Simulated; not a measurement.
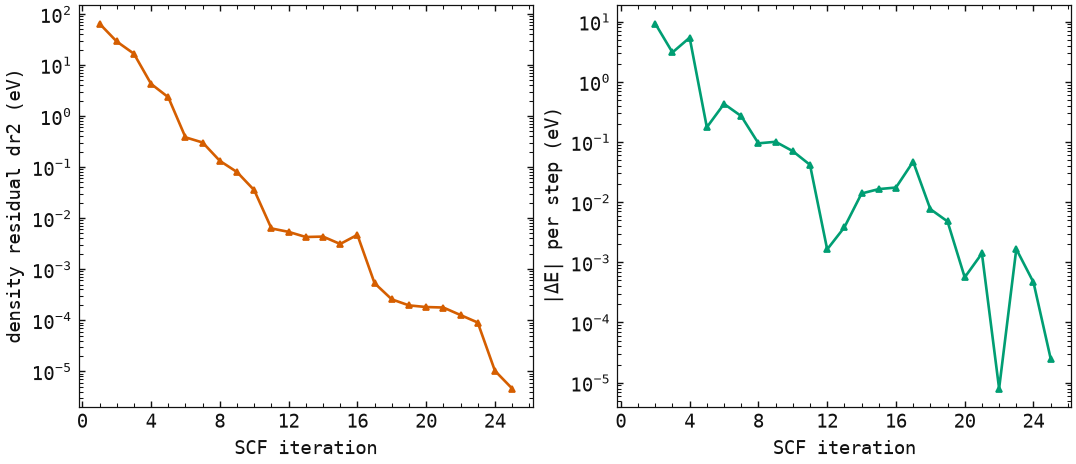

Figure. SCF iterations of a calculation: density residual dr2, step-to-step change of the Harris–Foulkes energy. LaYb4Ni10B10C5 (30 atoms in the cell); DFT r2SCAN, scalar-relativistic, plane waves, PAW; cutoff 500 eV, 1×1×1 k-mesh, Gaussian smearing of 0.05 eV, collinear spins. dr2 is the charge part; the magnetisation has a residual of its own.

It did not finish: the time limit cut it off after 25 iterations. The residual is still falling at the last step (down to 5 × 10⁻⁶). The residual starts near 60 and ends near 5 × 10⁻⁶ eV.

Timing: the r2SCAN single point behind this was stopped at its time limit after 21 s of wall time on 8 threads of Arm Neoverse V2. Shared host; development build.
